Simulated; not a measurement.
**As: single-point calculation**

System: As (R-3m, 2 atoms in the cell).
Method: DFT, PBEsol, PAW with the program's default frozen-core files, scalar-relativistic; levels and slopes on a fine mesh, independent-particle optical spectra, no spin polarisation.

The structure derives from an entry of the Crystallography Open Database. It belongs to a series of runs on one base structure; here: PAW files in place of LAPW.

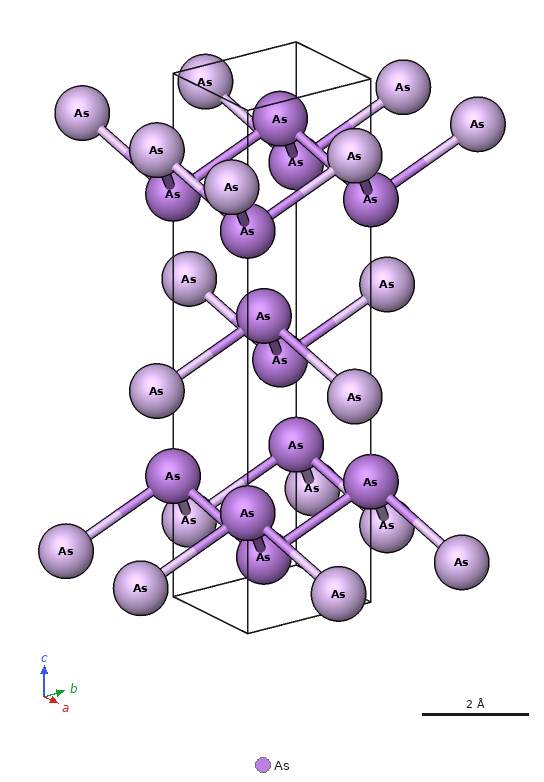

**Figure 1.** The input geometry (ball-and-stick view of the cell 3 times as large as that of the calculation, set on its symmetry axes, seen slightly off an axis; neighbours outside the cell are drawn fainter). An atom can appear more than once, as a periodic image. Near neighbours in the periodic cell (some may lie outside the picture): As has 3 As at 2.53 Å.

## Input file
```yaml
crystal:
  lattice:
    - [1.89046148621, 1.09145844796, 3.36785547058]
    - [-1.89046148621, 1.09145844796, 3.36785547058]
    - [0.0, -2.18291689591, 3.36785547058]
  atoms:
    - { symbol: As, position: [0.769795269819, 0.769795269819, 0.769795269819] }
    - { symbol: As, position: [0.230204730181, 0.230204730181, 0.230204730181] }
kpoints:
  mp_grid: { grid: [12, 12, 12] }
scf:
  occupations: { method: fermi_dirac, width: 0.1 }
hamiltonian:
  xc: pbesol
  pseudopotentials: { kind: paw }
output:
  forces: true
  stress: true
  eigenvalues: true
  eigenstates:
    nscf_kmesh: { grid: [20, 20, 20] }
    de_dk: true
    e_range: [-14, 14]
  optics:
    e_range: [0, 25]
    de: 0.2
    sigma: 0.15
    bands: { spectra_wanted_up_to: 25 }
    nscf_kmesh: { grid: [20, 20, 20] }
    drude_damping: 0.2
checkpoint:
  write: ck
  write_wavefunctions: false
```

Run as:
```bash
dft run input.yaml --threads 1 --pin off --max-ram 3072MiB --backend cpu --events-out ev --progress --plain --runs-dir out
```

## Log
```
Engine: dft, aarch64-unknown-linux-gnu
Pseudopotentials: kind: paw
Pseudopotential: As, paw, valence charge 15, recommended cutoff 420 eV (normal), As.paw
Functional definition: PBEsol
  exchange = pbesol_x
  correlation = pbesol_c
Crystal: 2 atoms, lattice volume = 41.695 Å³
Basis set: ecut = 420 eV, 821 PW (Γ), exchange–correlation on 54×54×54 points (8 copies of the dense FFT grid, shifted against one another)
Bands: 19, of which v1, the nominal top of the filled ones, is band 15 counted from 1 (14 counted from 0)
Symmetry: 12 space group operations
Space group: R-3m (ITA 166), of the structure as read, at distance tolerance 3.5e-5 Å
k-points: 189 of 1728
Non-local potential: As, projectors of the file, l = 0: 2, l = 1: 2, l = 2: 3, l = 3: 1
PAW form: soft (Blöchl's): semilocal exchange-correlation on the pseudo side does not see the compensation charge
PAW frozen core: As, regenerated for the run's functional, and the local potential with it (the file was generated under x = pbe(κ = 0.804, μ = 0.2195149727645171), c = pbe(β = 0.06672455060314922))
PAW one-centre angular grid: As, 590 points (default); XC on 64 Gauss nodes
Initial density: superposition of atomic densities (neutral atoms: chi_scale 0, normalization atom), corrected by the library's trained network
Initial wavefunctions: pseudopotential atomic-orbital guess
Functional: x = pbesol(κ = 0.804, μ = 0.12345679012345678), c = pbesol(β = 0.046)
SCF iter   1: F=—  HF=-9626.050369 eV  |F-HF|=—  |Δ(HF+E_count)|=         —  Δρ=1.80e-3  dr2=1.27e-3  ethr=1.77e-3  ⟨swp⟩=5.4  Hψ=16815  notcnv=0
preconditioner: auto → Kerker (q_TF=auto, 2.583 Å⁻¹)  [metal: Δε(μ)=0.075 eV  Ē_g=10.298 eV  σ=0.100 eV  W_gap=0.18  n_scr=14 (ndim 8)  ℏωp=18.2 eV  f_vac=0.004  D(μ)=0.15/eV (n_scr^D=0)]
SCF iter   2: F=—  HF=-9626.049577 eV  |F-HF|=—  |Δ(HF+E_count)|=   7.92e-4  Δρ=1.10e-3  dr2=4.95e-4  ethr=4.22e-6  ⟨swp⟩=2.0  Hψ=7103  notcnv=0
SCF iter   3: F=—  HF=-9626.049598 eV  |F-HF|=—  |Δ(HF+E_count)|=   2.07e-5  Δρ=4.66e-4  dr2=1.14e-4  ethr=1.65e-6  ⟨swp⟩=2.3  Hψ=4413  notcnv=0
SCF iter   4: F=—  HF=-9626.049601 eV  |F-HF|=—  |Δ(HF+E_count)|=   2.96e-6  Δρ=1.04e-4  dr2=5.26e-6  ethr=3.81e-7  ⟨swp⟩=2.0  Hψ=4280  notcnv=0
SCF iter   5: F=—  HF=-9626.049603 eV  |F-HF|=—  |Δ(HF+E_count)|=   2.11e-6  Δρ=2.79e-5  dr2=2.53e-7  ethr=1.75e-8  ⟨swp⟩=2.0  Hψ=6430  notcnv=0
SCF iter   6: F=—  HF=-9626.049602 eV  |F-HF|=—  |Δ(HF+E_count)|=   6.67e-7  Δρ=8.85e-6  dr2=3.89e-8  ethr=8.45e-10  ⟨swp⟩=2.0  Hψ=6430  notcnv=0
SCF iter   7: F=—  HF=-9626.049602 eV  |F-HF|=—  |Δ(HF+E_count)|=   7.81e-9  Δρ=2.42e-6  dr2=4.57e-9  ethr=1.30e-10  ⟨swp⟩=1.9  Hψ=3875  notcnv=0
SCF iter   8: F=—  HF=-9626.049602 eV  |F-HF|=—  |Δ(HF+E_count)|=  1.73e-10  Δρ=7.59e-7  dr2=4.72e-10  ethr=1.52e-11  ⟨swp⟩=2.0  Hψ=4171  notcnv=0
SCF iter   9: F=—  HF=-9626.049602 eV  |F-HF|=—  |Δ(HF+E_count)|=  1.46e-11  Δρ=2.03e-7  dr2=2.39e-11  ethr=1.57e-12  ⟨swp⟩=2.0  Hψ=4536  notcnv=0
SCF iter  10: F=-9626.049602 eV  HF=-9626.049602 eV  |F-HF|=1.82e-12  |Δ(HF+E_count)|=  5.46e-12  Δρ=5.64e-8  dr2=1.74e-12  ethr=1.00e-12  ⟨swp⟩=5.0  Hψ=13378  notcnv=0
SCF 1 converged in 10 iterations: F = -9626.049602 eV  dr2 = 1.74e-12
  greatest PAW one-centre occupation: 0.999 electrons in one spin orbital (limit 2), on the As atom at site 1 (counted from 0), in its partial waves of l = 2
```

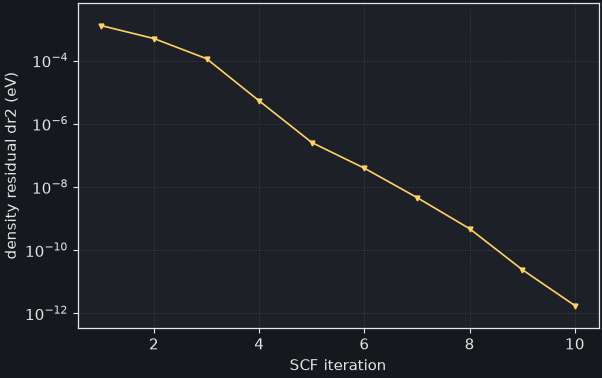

**Figure 2.** Convergence of the self-consistent field: density residual dr2 against the SCF iteration. The residual falls at every step.

```
NSCF: frozen V_eff on 781 k-points
Optics k sum: 0 of 781 k-points
Optics k sum: 40 of 781 k-points
Optics k sum: 79 of 781 k-points
Optics k sum: 118 of 781 k-points
Optics k sum: 157 of 781 k-points
Optics k sum: 196 of 781 k-points
Optics k sum: 235 of 781 k-points
Optics k sum: 274 of 781 k-points
Optics k sum: 313 of 781 k-points
Optics k sum: 352 of 781 k-points
Optics k sum: 391 of 781 k-points
Optics k sum: 430 of 781 k-points
Optics k sum: 469 of 781 k-points
Optics k sum: 508 of 781 k-points
Optics k sum: 547 of 781 k-points
Optics k sum: 586 of 781 k-points
Optics k sum: 625 of 781 k-points
Optics k sum: 664 of 781 k-points
Optics k sum: 703 of 781 k-points
Optics k sum: 742 of 781 k-points
Optics k sum: 781 of 781 k-points
Optics k sum: 0 of 781 k-points
Optics k sum: 40 of 781 k-points
Optics k sum: 79 of 781 k-points
Optics k sum: 118 of 781 k-points
Optics k sum: 157 of 781 k-points
Optics k sum: 196 of 781 k-points
Optics k sum: 235 of 781 k-points
Optics k sum: 274 of 781 k-points
Optics k sum: 313 of 781 k-points
Optics k sum: 352 of 781 k-points
Optics k sum: 391 of 781 k-points
Optics k sum: 430 of 781 k-points
Optics k sum: 469 of 781 k-points
Optics k sum: 508 of 781 k-points
Optics k sum: 547 of 781 k-points
Optics k sum: 586 of 781 k-points
Optics k sum: 625 of 781 k-points
Optics k sum: 664 of 781 k-points
Optics k sum: 703 of 781 k-points
Optics k sum: 742 of 781 k-points
Optics k sum: 781 of 781 k-points
Optics k sum: 0 of 781 k-points
Optics k sum: 40 of 781 k-points
Optics k sum: 79 of 781 k-points
Optics k sum: 118 of 781 k-points
Optics k sum: 157 of 781 k-points
Optics k sum: 196 of 781 k-points
Optics k sum: 235 of 781 k-points
Optics k sum: 274 of 781 k-points
Optics k sum: 313 of 781 k-points
Optics k sum: 352 of 781 k-points
Optics k sum: 391 of 781 k-points
Optics k sum: 430 of 781 k-points
Optics k sum: 469 of 781 k-points
Optics k sum: 508 of 781 k-points
Optics k sum: 547 of 781 k-points
Optics k sum: 586 of 781 k-points
Optics k sum: 625 of 781 k-points
Optics k sum: 664 of 781 k-points
Optics k sum: 703 of 781 k-points
Optics k sum: 742 of 781 k-points
Optics k sum: 781 of 781 k-points
Optics k sum: 0 of 781 k-points
Optics k sum: 40 of 781 k-points
Optics k sum: 79 of 781 k-points
Optics k sum: 118 of 781 k-points
Optics k sum: 157 of 781 k-points
Optics k sum: 196 of 781 k-points
Optics k sum: 235 of 781 k-points
Optics k sum: 274 of 781 k-points
Optics k sum: 313 of 781 k-points
Optics k sum: 352 of 781 k-points
Optics k sum: 391 of 781 k-points
Optics k sum: 430 of 781 k-points
Optics k sum: 469 of 781 k-points
Optics k sum: 508 of 781 k-points
Optics k sum: 547 of 781 k-points
Optics k sum: 586 of 781 k-points
Optics k sum: 625 of 781 k-points
Optics k sum: 664 of 781 k-points
Optics k sum: 703 of 781 k-points
Optics k sum: 742 of 781 k-points
Optics k sum: 781 of 781 k-points
NSCF: frozen V_eff on 781 k-points
output.optics: what the bands over the 49 summed would add to eps1, eps2 and the energy-loss function is held between a lower and an upper bound (5 Lanczos steps). eps1, eps2 and their loss function (loss_summed_bands) are given on every row as the summed bands alone make them. Along an axis, on a row where the two bounds hold the loss function to about 1 % of the greater of itself and 0.5 % of |1/eps|, its cell (loss_completed) is given, with the completed eps1 and eps2 that it is formed of (a cell that is left empty reads nan in the table and null in the record). The two bounds hold it so along every axis on all 125 rows up to 25.000 eV. The run works to bound the rows up to 25.000 eV and no higher ones: a peak of the loss function over that energy may be left empty with no warning. To have the run work for it, set output.optics.bands.spectra_wanted_up_to to a higher energy. perfect_screening_sum, loss_f_sum_n_eff and, beside carriers, perfect_screening_limit are those of loss_summed_bands: over the bounded function the two sums would run over rows that are not all bounded, and lack what the bands left out lay past the top of the energy grid. Bounded is said of the bands left out alone, which are those that the basis at basis.ecutwfc holds: it says nothing of that cutoff, of the k-point mesh, of what the sum inside its cells errs by (eps2_relative_error), of the factors of all_electron_strengths, nor of how far the SCF is converged. The bands left out are taken at the k-points, and what their mean over the points' cells stands off that by is in neither bound: the run's estimate of it, which the test of a row counts in, is 0.01 % of |eps| at the most among the values given; where the mean stood off by over 0.5 % the points' spread read 0.1 to 3 times that
SCF converged after 10 iterations
Free energy (F): -9626.049602 eV
Harris-Foulkes:  -9626.049602 eV  (|F-HF|=1.82e-12)
Internal energy: -9626.043509 eV  (E = F + TS)
E sigma→0 (E₀):  -9626.046556 eV
Entropy (-TS):   -0.006093 eV (-3.047 meV/atom)
Fermi energy:    11.093531 eV
--- Per-component energies (eV) ---
  E_band       = -457.077357
  E_kinetic    = 205.427543
  E_local      = -3255.298095  (includes V_loc(G=0)·N_el)
  E_nonlocal   = -1336.745715
  E_hartree    = 1812.195151
  E_xc         = -157.641596
  E_vxc        = -158.736469  (∫ρ·V_xc dr)
  E_paw        = -3584.897032  (= ΣΔE_a)
  E_vpaw       = 463.885080  (= ΣTr[D̂ρ^β])
  E_aug_tail   = 0.000015  (compensation charges beyond the density's cutoff)
  E_ewald      = -3311.016637
  E_core_change = 1.932857  (= ΣΔE_core)
  E_smearing   = -0.006093  (= −TS)
  E_closure    = -0.000000  (closes the sum)
  Σ components = -9626.049602   (vs F -9626.049602, Δ=0.00e0)
--- Forces (eV/Å), atoms counted from 1 ---
  atom   1  As    -0.00000000     0.00000000     0.00027066
  atom   2  As     0.00000000    -0.00000000    -0.00027066
  max |Σ_I F_I| component: 2.89e-19 eV/Å
--- Stress (GPa, compression-positive) ---
       -0.001853       0.000000      -0.000000
        0.000000      -0.001853      -0.000000
       -0.000000      -0.000000      -0.005697
  P = ⅓ Tr σ = -0.0031 GPa (-0.031 kbar)
--- Band table (eV; the first three rows and the last of 189) ---
  k-point 0: bands = ["-25.2202", "-25.2202", "-25.1750", "-25.1750", "-25.1483", "-25.1087", "-25.1087", "-25.0981", "-25.0636", "-25.0636", "-4.0633", "5.5148", "8.7067", "9.0283", "9.0283", "13.1937", "14.2204", "14.2204", "17.5846"]
  k-point 1: bands = ["-25.2190", "-25.2181", "-25.1742", "-25.1735", "-25.1476", "-25.1097", "-25.1091", "-25.0993", "-25.0654", "-25.0649", "-3.9688", "5.1185", "8.7339", "8.9809", "9.1078", "13.2715", "13.9976", "14.0655", "17.0719"]
  k-point 2: bands = ["-25.2158", "-25.2119", "-25.1720", "-25.1694", "-25.1455", "-25.1126", "-25.1104", "-25.1029", "-25.0707", "-25.0687", "-3.6869", "4.1587", "8.6656", "8.8631", "9.3979", "13.1001", "13.5267", "13.6086", "16.7035"]
  k-point 188: bands = ["-25.2007", "-25.2007", "-25.1673", "-25.1673", "-25.1402", "-25.1130", "-25.1130", "-25.1052", "-25.0855", "-25.0855", "-2.3751", "0.7022", "9.3842", "9.3842", "10.4259", "11.4716", "11.4716", "12.6543", "19.5100"]
--- Fermi surface from the table of eigenstates, both spin states counted (twice the sheets' area in a run without spin) ---
  How far the three rows differ hints at the mesh's error and does not bound it.
  reading                E - E_F (eV)   area (Å⁻²)  resistivity times mean free path along x, y, z (Ω·m²), under one mean free path over the surface
  by tetrahedra               -0.0057        1.925  1.8693e-14  1.8693e-14  1.2207e-14
  by the states' slopes        0.0218        6.861  3.8863e-15  3.8863e-15  6.3029e-15
  on every second point  not read: on its mesh, or on one of the eight of every second point, the electrons fill whole bands (an insulator's do; a metal wants a denser output.eigenstates.nscf_kmesh)
```

## Key numbers

```csv
quantity,value
outcome,converged
space group (tolerance 0.01 Å),R-3m (166)
electrons treated,30
free energy,−9626.0496 eV
Fermi energy,11.094 eV
pressure,0.00 GPa
largest force (length of the vector),under 0.001 eV/Å
hardware,"1 thread of Arm Neoverse V2, 24 GiB of memory available, shared host"
wall time,24 min
peak memory,2.1 GiB
```

Warnings of the run: the optical spectrum is taken on partly filled bands.
